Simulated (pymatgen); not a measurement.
# LiGa₅O₈: X-ray and neutron lines compared

LiGa₅O₈ (space group Pmna, No. 53), a = 5.868 Å, b = 5.774 Å and c = 8.190 Å (computed by DFT). Both patterns were computed from this one structure by kinematic theory, for Co Kα radiation (1.7903 Å) and neutrons of 1.594 Å (nuclear scattering alone). The axis Q = 4π sin θ/λ doesn’t depend on the wavelength, so lines of the same planes stand at the same place.

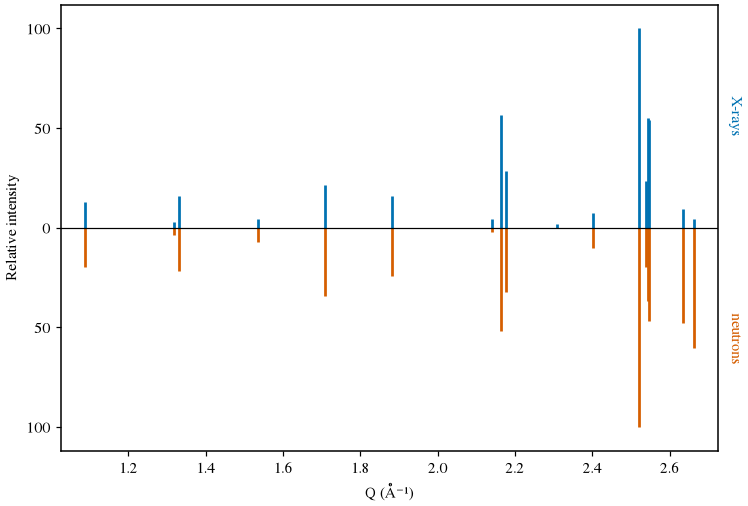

(211), at d = 2.492 Å, is the strongest line with both in the range shown. (022) goes from 4 % with X-rays to 61 % with neutrons. X-rays scatter from electrons, so Ga with 31 of them outweighs Li with 3, and the atoms' scattering falls off towards high Q. Neutrons scatter from nuclei, without such a fall-off, and with scattering lengths that have nothing to do with the number of electrons: 7.3 fm for Ga, 5.8 fm for O and −1.9 fm for Li. The negative sign of Li means a phase opposite to that of the other nuclei. Both patterns are scaled to their strongest line in the range shown; lines under about 1 % are missing. Whether LiGa₅O₈ takes this structure at room conditions isn't tested here.

Measured cost of the runs behind these results (pymatgen, LiGa5O8), all on 1 thread of Arm Neoverse N1, shared host:

| run | wall time |
| --- | --- |
| X-ray powder pattern | 5.4 s |
| neutron powder pattern | 3.2 s |
